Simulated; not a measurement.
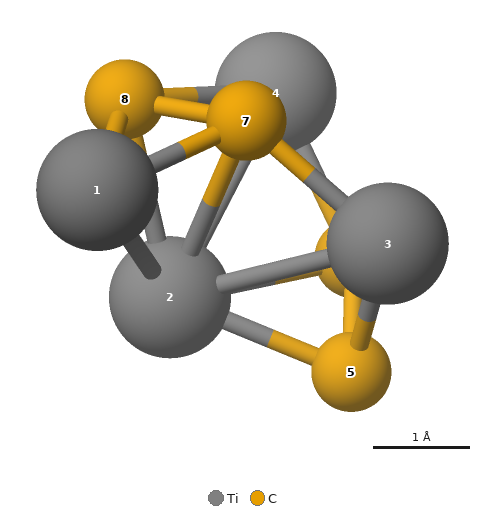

*The starting structure (ball-and-stick view, seen at a tilt; atoms are numbered from 1 in the order of the input). Sticks mark near contacts.*

Bond lengths as drawn: C–C 1.40 to 1.46 Å, C–Ti 1.88 to 2.37 Å and Ti–Ti 2.51 to 2.67 Å.

## Run report: C₄Ti₄, geometry relaxation

The run: geometry relaxation of C₄Ti₄, multiplicity 5. Method and program: UKS PBE0-D4/def2-SVP.

The geometry: PBE0-D4/def2-SVP start. Figures and captions count atoms from 1; the log counts them from 0 in places.

**Log**
```
Functional definition: PBE0
  name "PBE0"
  cite "Adamo & Barone, J. Chem. Phys. 110, 6158 (1999) doi:10.1063/1.478522"
  cite "Perdew, Burke & Ernzerhof, Phys. Rev. Lett. 77, 3865 (1996) doi:10.1103/PhysRevLett.77.3865"
  parent pbe
  parameter a = 0.25
  parameter kappa = 0.804
  parameter beta = 0.06672455060314922
  exchange = (1 - a)*pbe_x(kappa = kappa, mu = beta*pi^2/3) + a*exact_x
  correlation = pbe_c(beta = beta)
these checks for a lower state are left out or cut short: stability, starts, cluster_reference, orbital_swaps, neighbouring_geometries, increment
2276 factors; integrals over basis functions are off by at most 3.0e-4 eV
mean field evaluation 1: about -96512.6334 eV, gradient 9.6e1 eV
mean field evaluation 2: about -95498.4315 eV, gradient 3.9e2 eV
mean field evaluation 4: about -96472.3784 eV, gradient 1.3e2 eV
mean field evaluation 8: about -96559.0751 eV, gradient 9.9e-1 eV
mean field evaluation 16: about -96559.2867 eV, gradient 2.1e-6 eV
mean field -96559.28672025 eV, -3548.4883367338 hartree, gradient 2.7e-6 eV, S^2 6.154987; 0 other end points of the search recorded, 0 dependent functions left out
the calculation of the forces begins
reference -96559.28676447 eV, -3548.4883383590 hartree; 58, 54 occupied and 122, 126 virtual orbitals, 2276 factors
relax step   1: F+E_penalty+E_count = -96559.61890081 eV  Δ(F+E_penalty+E_count) = +0.000e0 eV  max|allowed force component| = 1.655e0 eV/Å  Δτ_max = 0.0000 Å  (103 SCF iters, accepted)
these checks for a lower state are left out or cut short: stability, starts, cluster_reference, orbital_swaps, neighbouring_geometries, increment
2276 factors; integrals over basis functions are off by at most 3.3e-4 eV
mean field evaluation 32: about -96559.4368 eV, gradient 3.5e-6 eV
mean field -96559.43675953 eV, -3548.4938505758 hartree, gradient 3.5e-6 eV, S^2 6.167637; 0 other end points of the search recorded, 0 dependent functions left out
[... from here on the field's lines of each further geometry are left out, up to the last ...]
relax step   2: F+E_penalty+E_count = -96559.76795694 eV  Δ(F+E_penalty+E_count) = -1.491e-1 eV  max|allowed force component| = 1.081e0 eV/Å  Δτ_max = 0.0540 Å  (79 SCF iters, accepted)
relax step   3: F+E_penalty+E_count = -96559.92325080 eV  Δ(F+E_penalty+E_count) = -1.553e-1 eV  max|allowed force component| = 7.894e-1 eV/Å  Δτ_max = 0.1228 Å  (83 SCF iters, accepted)
relax step   4: F+E_penalty+E_count = -96559.95094397 eV  Δ(F+E_penalty+E_count) = -2.769e-2 eV  max|allowed force component| = 6.167e-1 eV/Å  Δτ_max = 0.0411 Å  (59 SCF iters, accepted)
relax step   5: F+E_penalty+E_count = -96559.96994173 eV  Δ(F+E_penalty+E_count) = -1.900e-2 eV  max|allowed force component| = 2.304e-1 eV/Å  Δτ_max = 0.0226 Å  (58 SCF iters, accepted)
relax step   6: F+E_penalty+E_count = -96559.99875109 eV  Δ(F+E_penalty+E_count) = -2.881e-2 eV  max|allowed force component| = 2.607e-1 eV/Å  Δτ_max = 0.0502 Å  (65 SCF iters, accepted)
relax step   7: F+E_penalty+E_count = -96559.86903242 eV  Δ(F+E_penalty+E_count) = +1.297e-1 eV  max|allowed force component| = 3.565e0 eV/Å  Δτ_max = 0.1951 Å  (76 SCF iters, rejected (line search))
relax step   8: F+E_penalty+E_count = -96560.04440811 eV  Δ(F+E_penalty+E_count) = -4.566e-2 eV  max|allowed force component| = 3.193e-1 eV/Å  Δτ_max = 0.0559 Å  (75 SCF iters, accepted)
relax step   9: F+E_penalty+E_count = -96560.11261341 eV  Δ(F+E_penalty+E_count) = -6.821e-2 eV  max|allowed force component| = 3.730e-1 eV/Å  Δτ_max = 0.0962 Å  (72 SCF iters, accepted)
relax step  10: F+E_penalty+E_count = -96560.12780257 eV  Δ(F+E_penalty+E_count) = -1.519e-2 eV  max|allowed force component| = 4.645e-1 eV/Å  Δτ_max = 0.1463 Å  (70 SCF iters, accepted)
relax step  11: F+E_penalty+E_count = -96560.17336755 eV  Δ(F+E_penalty+E_count) = -4.556e-2 eV  max|allowed force component| = 3.484e-1 eV/Å  Δτ_max = 0.0545 Å  (60 SCF iters, accepted)
relax step  12: F+E_penalty+E_count = -96560.18545172 eV  Δ(F+E_penalty+E_count) = -1.208e-2 eV  max|allowed force component| = 2.650e-1 eV/Å  Δτ_max = 0.0259 Å  (56 SCF iters, accepted)
relax step  13: F+E_penalty+E_count = -96560.19151196 eV  Δ(F+E_penalty+E_count) = -6.060e-3 eV  max|allowed force component| = 1.436e-1 eV/Å  Δτ_max = 0.0195 Å  (53 SCF iters, accepted)
the calculation of the forces begins
reference -96559.86975726 eV, -3548.5097629488 hartree; 58, 54 occupied and 122, 126 virtual orbitals, 2276 factors
relax step  14: F+E_penalty+E_count = -96560.19266281 eV  Δ(F+E_penalty+E_count) = -1.151e-3 eV  max|allowed force component| = 3.701e-2 eV/Å  Δτ_max = 0.0087 Å  (57 SCF iters, accepted)
these checks for a lower state are left out or cut short: stability, starts, cluster_reference, orbital_swaps, neighbouring_geometries, increment
2276 factors; integrals over basis functions are off by at most 4.8e-4 eV
mean field -96559.86994834 eV, -3548.5097699709 hartree, gradient 2.5e-6 eV, S^2 6.424437; 0 other end points of the search recorded, 0 dependent functions left out
the calculation of the forces begins
reference -96559.86999085 eV, -3548.5097715329 hartree; 58, 54 occupied and 122, 126 virtual orbitals, 2276 factors
relax step  15: F+E_penalty+E_count = -96560.19282035 eV  Δ(F+E_penalty+E_count) = -1.575e-4 eV  max|allowed force component| = 1.682e-2 eV/Å  Δτ_max = 0.0032 Å  (44 SCF iters, accepted)
```

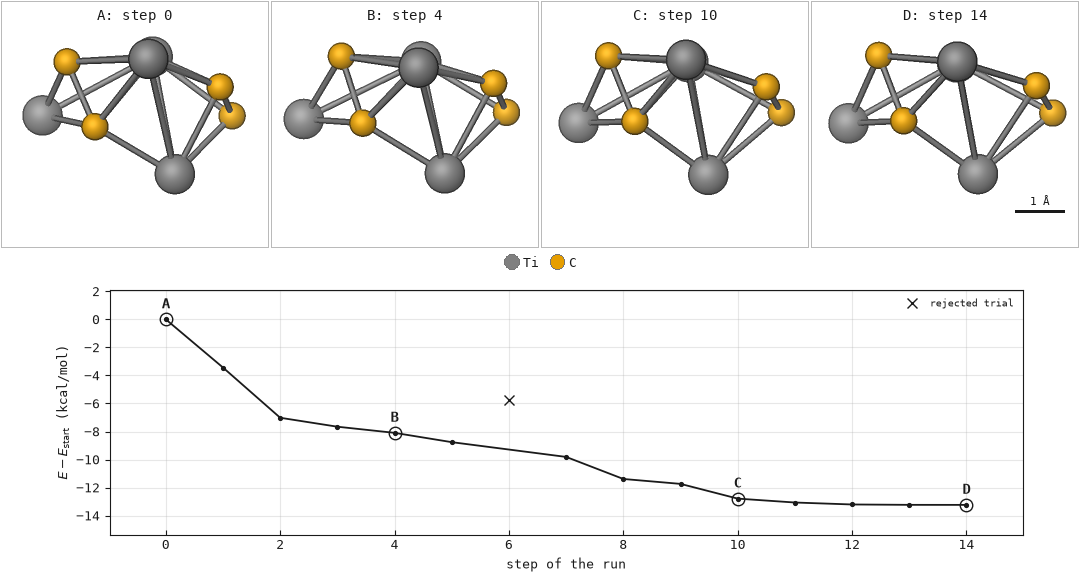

*Frames of the relaxation (ball-and-stick view, seen at a tilt) above the curves, on which the letters mark them (the first geometry is step 0 here and step 1 in the log).*

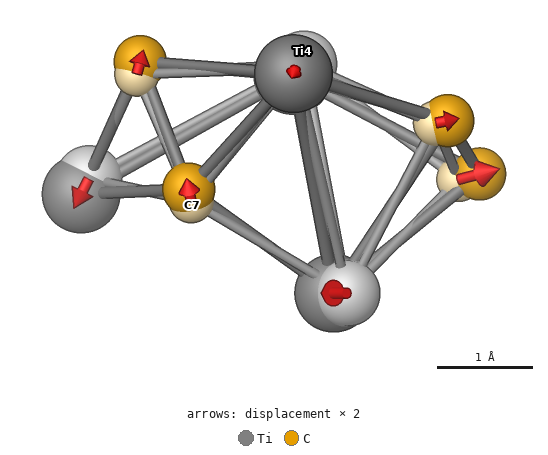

*Start (faint) and end (solid) with the displacements as red arrows, magnified 2 times (ball-and-stick view, seen at a tilt). The two geometries are laid on each other by the best rigid fit.*

The largest moves after the best rigid fit, 0.25 Å, are those of Ti3 and C5. Largest moves by element: C 0.25 Å, Ti 0.25 Å. Among the contacts that change: Ti1–C8 1.886 → 2.091 Å, Ti3–C6 2.055 → 2.260 Å, Ti2–C5 2.043 → 2.243 Å, Ti2–Ti3 2.670 → 2.477 Å. Among the angles that change: Ti2–C5–Ti3 85.6° → 70.2°, Ti2–C6–Ti3 80.1° → 67.0°, Ti1–C7–Ti3 110.6° → 98.0°. After 14 geometry steps the energy has fallen by 13.2 kcal/mol. The largest force component goes from 1.7 to 0.017 eV/Å. The line search rejected the trial step at point 6 (counted from 0) and went back. (Atoms are counted from 1 in the order of the input.)

```
Total energy: -96560.19286285 eV, -3548.5216368604 hartree
Atom 0 at    -1.284559     2.037703    -0.411971 Å, force    -0.003610     0.005009    -0.002379 eV/Å
Atom 1 at    -0.663299    -0.379942    -0.972435 Å, force     0.003239    -0.001771     0.002625 eV/Å
Atom 2 at    -0.609764    -0.204710     1.497415 Å, force    -0.006613    -0.006489     0.009580 eV/Å
Atom 3 at     1.747308    -0.115962    -0.199937 Å, force     0.016824    -0.004605    -0.000167 eV/Å
Atom 4 at    -0.658625    -2.027137     0.550338 Å, force    -0.000762     0.008847    -0.001161 eV/Å
Atom 5 at     0.593365    -1.701382     0.306487 Å, force    -0.001410    -0.005880     0.000870 eV/Å
Atom 6 at     0.334180     1.107426     0.329240 Å, force    -0.001187    -0.005511     0.002108 eV/Å
Atom 7 at     0.541373     1.284004    -1.099148 Å, force    -0.006482     0.010399    -0.011477 eV/Å
Dipole moment:     0.221472     0.588900     0.095216 e Å
Checks for a lower state left out: stability, starts, cluster_reference, orbital_swaps, neighbouring_geometries, increment
```

**Trajectory as extended XYZ (Å, eV, eV/Å), 13 of the 15 frames kept, from step=1 to step=15**
```
8
Properties=species:S:1:pos:R:3:forces:R:3 step=1 energy=-96559.61890
Ti   -1.2302    1.9208   -0.5453   -1.6545   0.6953   0.2050
Ti   -0.6255   -0.5213   -1.0584    0.1855   0.4391   0.5120
Ti   -0.4134   -0.3179    1.5953   -0.0256   0.3854   0.1952
Ti    1.7257   -0.1520   -0.2554    0.2669   0.5419   0.3939
C    -0.7868   -1.8137    0.5162   -0.1776  -0.1646  -0.2584
C     0.5754   -1.5699    0.2996   -0.0187  -0.5979  -0.3597
C     0.2415    1.1049    0.4301    0.4182  -0.3646  -0.0807
C     0.5133    1.3492   -0.9821    1.0058  -0.9347  -0.6074
8
Properties=species:S:1:pos:R:3:forces:R:3 step=2 energy=-96559.76796
Ti   -1.2533    1.9467   -0.5405   -1.0813   0.5367   0.1859
Ti   -0.6309   -0.4991   -1.0302    0.1459   0.3295   0.2808
Ti   -0.3994   -0.3163    1.5865   -0.0295   0.2770   0.2320
Ti    1.7428   -0.1397   -0.2057   -0.0477   0.2558   0.2836
C    -0.7882   -1.8204    0.5090    0.0328  -0.1606  -0.2265
C     0.5766   -1.5923    0.2755    0.0072  -0.3412  -0.2041
C     0.2429    1.1076    0.4134    0.2740  -0.2273  -0.2009
C     0.5094    1.3135   -1.0080    0.6986  -0.6700  -0.3507
8
Properties=species:S:1:pos:R:3:forces:R:3 step=3 energy=-96559.92325
Ti   -1.2898    2.0627   -0.5237   -0.0029   0.1372   0.0308
Ti   -0.6509   -0.4459   -0.9689   -0.0138  -0.3857  -0.1417
Ti   -0.3868   -0.3179    1.5776    0.1341   0.0579   0.3563
Ti    1.7413   -0.1265   -0.0941   -0.0367   0.1928   0.0330
C    -0.7544   -1.8659    0.4876    0.4760  -0.2446  -0.2198
C     0.6062   -1.6377    0.2394   -0.7894  -0.1139   0.1049
C     0.2308    1.1092    0.3589    0.1290   0.1668  -0.3237
C     0.5036    1.2219   -1.0767    0.1039   0.1896   0.1601
8
Properties=species:S:1:pos:R:3:forces:R:3 step=5 energy=-96559.96994
Ti   -1.2885    2.1078   -0.5291    0.0376  -0.0619  -0.0116
Ti   -0.6530   -0.4693   -0.9744   -0.0142   0.1058   0.0072
Ti   -0.3581   -0.3168    1.5968   -0.0763   0.2001   0.0859
Ti    1.7210   -0.1084   -0.0731   -0.0073   0.0246  -0.1239
C    -0.7437   -1.9142    0.4793    0.2304  -0.1314  -0.0933
C     0.5824   -1.6570    0.2425   -0.1943  -0.1238   0.0844
C     0.2293    1.1250    0.3407    0.0083  -0.0732  -0.0379
C     0.5105    1.2329   -1.0828    0.0157   0.0598   0.0893
8
Properties=species:S:1:pos:R:3:forces:R:3 step=6 energy=-96559.99875
Ti   -1.2838    2.1008   -0.5245   -0.0643  -0.0372   0.0214
Ti   -0.6572   -0.4694   -0.9753    0.0491   0.1904   0.0563
Ti   -0.3819   -0.2846    1.6006   -0.2320   0.2336   0.0369
Ti    1.7086   -0.1082   -0.1084    0.0770   0.1538  -0.2607
C    -0.7238   -1.9593    0.4696   -0.1957  -0.1611   0.0605
C     0.5688   -1.6702    0.2697    0.2330  -0.1880   0.0061
C     0.2443    1.1279    0.3391   -0.0189  -0.2094   0.2465
C     0.5251    1.2631   -1.0707    0.1518   0.0180  -0.1670
8
Properties=species:S:1:pos:R:3:forces:R:3 step=7 energy=-96559.86903 accepted=F
Ti   -1.2670    2.0508   -0.4837   -0.3547   0.1714   0.0363
Ti   -0.6612   -0.4658   -0.9835    0.0274   0.5052   0.2691
Ti   -0.5234   -0.1503    1.5972   -0.0258  -0.4270  -0.4656
Ti    1.6779   -0.1036   -0.2905    0.2536  -0.3978   0.3263
C    -0.6574   -2.1207    0.4486   -3.2407  -0.5377   0.3896
C     0.5301   -1.7157    0.3901    3.5655   1.0831  -0.3082
C     0.3117    1.1201    0.3468   -0.2603  -0.1829   0.5803
C     0.5892    1.3851   -1.0249    0.0349  -0.2143  -0.8279
8
Properties=species:S:1:pos:R:3:forces:R:3 step=8 energy=-96560.04441
Ti   -1.2784    2.0881   -0.5110   -0.1858  -0.0009   0.0894
Ti   -0.6588   -0.4587   -0.9723    0.0208   0.2136   0.0094
Ti   -0.4289   -0.2552    1.5931   -0.3193   0.2332  -0.0748
Ti    1.7061   -0.1113   -0.1566    0.2079   0.2778  -0.2800
C    -0.7096   -1.9924    0.4675    0.0888  -0.0954   0.1342
C     0.5735   -1.6776    0.3010   -0.1088  -0.2844   0.0440
C     0.2583    1.1200    0.3424    0.0678  -0.2949   0.2989
C     0.5377    1.2871   -1.0641    0.2285  -0.0490  -0.2210
8
Properties=species:S:1:pos:R:3:forces:R:3 step=9 energy=-96560.11261
Ti   -1.2762    2.0677   -0.4747   -0.2122  -0.0489   0.1040
Ti   -0.6571   -0.4448   -0.9742   -0.0613   0.3730   0.0764
Ti   -0.5106   -0.2112    1.5679   -0.2776  -0.1049  -0.2264
Ti    1.7120   -0.1099   -0.2284    0.2005   0.0188   0.0599
C    -0.6896   -2.0313    0.4756    0.0979   0.1180   0.2225
C     0.5790   -1.6879    0.3465    0.0239  -0.0927  -0.0657
C     0.2843    1.1024    0.3472    0.1834  -0.0970  -0.0041
C     0.5582    1.3150   -1.0599    0.0454  -0.1662  -0.1665
8
Properties=species:S:1:pos:R:3:forces:R:3 step=10 energy=-96560.12780
Ti   -1.2902    2.0256   -0.4080    0.1919  -0.0150   0.0000
Ti   -0.6602   -0.4004   -0.9739    0.1984   0.0463   0.0890
Ti   -0.6408   -0.1769    1.5106    0.0723  -0.4645  -0.0652
Ti    1.7433   -0.1125   -0.2979   -0.2990  -0.1810   0.4054
C    -0.6609   -2.0400    0.5146   -0.2910   0.2236   0.2087
C     0.5945   -1.6921    0.3816    0.3665   0.2372  -0.3546
C     0.3315    1.0728    0.3445    0.0596   0.3219  -0.3225
C     0.5828    1.3234   -1.0715   -0.2985  -0.1686   0.0393
8
Properties=species:S:1:pos:R:3:forces:R:3 step=11 energy=-96560.17337
Ti   -1.2843    2.0323   -0.4189    0.0147  -0.0405   0.0096
Ti   -0.6502   -0.4079   -0.9696   -0.1130   0.2016  -0.0894
Ti   -0.6037   -0.2068    1.5171   -0.0685  -0.0524   0.0043
Ti    1.7418   -0.0986   -0.2453    0.0641  -0.3484   0.1922
C    -0.6778   -2.0032    0.5286    0.2052  -0.0367   0.0239
C     0.5927   -1.6921    0.3304    0.0174   0.0682  -0.0243
C     0.3167    1.0844    0.3413    0.0634   0.2138  -0.1469
C     0.5647    1.2918   -1.0837   -0.1832  -0.0057   0.0306
8
Properties=species:S:1:pos:R:3:forces:R:3 step=13 energy=-96560.19151
Ti   -1.2839    2.0357   -0.4104   -0.0059   0.0110  -0.0194
Ti   -0.6640   -0.3828   -0.9697    0.0086  -0.0034  -0.0208
Ti   -0.6136   -0.2058    1.4985    0.0046  -0.0041   0.0287
Ti    1.7478   -0.1157   -0.2069    0.0010   0.0177   0.0279
C    -0.6597   -2.0167    0.5481    0.1028  -0.0276  -0.0175
C     0.5984   -1.6982    0.3058   -0.1436  -0.0135   0.0303
C     0.3270    1.1054    0.3318    0.0812  -0.0239  -0.0455
C     0.5479    1.2781   -1.0973   -0.0486   0.0439   0.0163
8
Properties=species:S:1:pos:R:3:forces:R:3 step=14 energy=-96560.19266
Ti   -1.2842    2.0372   -0.4119   -0.0053   0.0072  -0.0079
Ti   -0.6641   -0.3803   -0.9707    0.0079   0.0009  -0.0117
Ti   -0.6113   -0.2065    1.4982    0.0074   0.0203   0.0000
Ti    1.7477   -0.1159   -0.2019   -0.0105   0.0109   0.0114
C    -0.6583   -2.0251    0.5500   -0.0166  -0.0136   0.0014
C     0.5941   -1.7003    0.3061    0.0124  -0.0015   0.0005
C     0.3320    1.1084    0.3293    0.0294  -0.0370   0.0076
C     0.5442    1.2825   -1.0991   -0.0247   0.0128  -0.0012
8
Properties=species:S:1:pos:R:3:forces:R:3 step=15 energy=-96560.19282
Ti   -1.2846    2.0377   -0.4120   -0.0036   0.0050  -0.0024
Ti   -0.6633   -0.3799   -0.9724    0.0032  -0.0018   0.0026
Ti   -0.6098   -0.2047    1.4974   -0.0066  -0.0065   0.0096
Ti    1.7473   -0.1160   -0.1999    0.0168  -0.0046  -0.0002
C    -0.6586   -2.0271    0.5503   -0.0008   0.0088  -0.0012
C     0.5934   -1.7014    0.3065   -0.0014  -0.0059   0.0009
C     0.3342    1.1074    0.3292   -0.0012  -0.0055   0.0021
C     0.5414    1.2840   -1.0991   -0.0065   0.0104  -0.0115
```

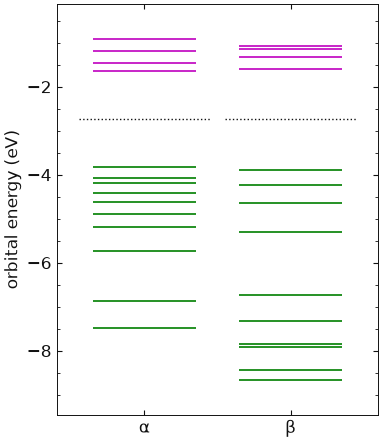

*Orbital energies near the frontier for α and β spins; the dotted line parts filled from empty levels, and levels within 0.02 eV of each other stand side by side.*

α: highest filled −3.81 eV, lowest empty −1.63 eV, 2.18 eV apart; β: highest filled −3.89 eV, lowest empty −1.60 eV, 2.29 eV apart.

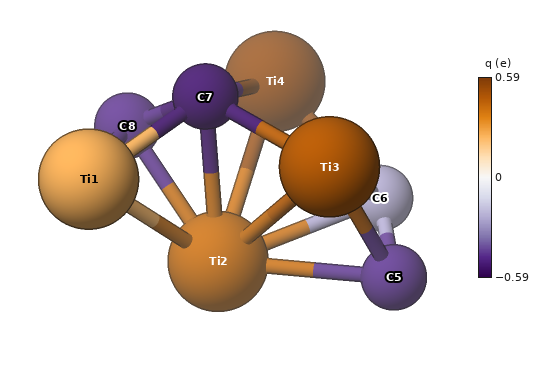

*Mulliken charges, as the colour of each atom (ball-and-stick view, seen at a tilt; atoms are numbered from 1 in the order of the input; Mulliken charges depend strongly on the basis).*

By element: Ti +0.25 to +0.56 and C −0.52 to −0.25 e.

This output came from the following input.

**Input**
```yaml
crystal:
  periodic: [false, false, false]
  atoms:
    - {symbol: Ti, position_ang: [-1.230231, 1.920794, -0.545343]}
    - {symbol: Ti, position_ang: [-0.625496, -0.521348, -1.058422]}
    - {symbol: Ti, position_ang: [-0.413366, -0.317921, 1.595312]}
    - {symbol: Ti, position_ang: [1.725681, -0.152008, -0.255434]}
    - {symbol: C, position_ang: [-0.786823, -1.813719, 0.516226]}
    - {symbol: C, position_ang: [0.575445, -1.569880, 0.299636]}
    - {symbol: C, position_ang: [0.241519, 1.104866, 0.430138]}
    - {symbol: C, position_ang: [0.513251, 1.349216, -0.982123]}
basis:
  gaussian: {orbitals: def2-SVP}
magnetization: {spin_polarized: true, initial_magnetization: 4}
hamiltonian: {xc: pbe0, dispersion: d4}
scf: {lower_state_search: "off"}
output: {orbitals: {seedname: orbitals}}
relax: {f_tol: 0.03, max_steps: 70}
```

Run as:
```bash
dft run in.yaml --threads 4 --pin off --events-out ev --progress --plain --max-ram 6963MiB
```

**Results in brief**

```json
{"quantity": "outcome", "value": "converged"}
{"quantity": "total energy", "value": "−96560.1929 eV"}
{"quantity": "mean-field energy", "value": "−96559.8700 eV"}
{"quantity": "dispersion energy", "value": "−0.3229 eV"}
{"quantity": "⟨S²⟩", "value": "6.424"}
{"quantity": "HOMO (either spin)", "value": "−3.81 eV"}
{"quantity": "LUMO (either spin)", "value": "−1.63 eV"}
{"quantity": "largest force (length of the vector) at the end", "value": "0.017 eV/Å"}
{"quantity": "dipole moment", "value": "3.06 D"}
{"quantity": "hardware", "value": "4 threads of Arm Neoverse V1, 23 GiB of memory available, shared host"}
{"quantity": "wall time", "value": "5.2 min (CPU time 20 min)"}
{"quantity": "peak memory", "value": "1.1 GiB"}
```
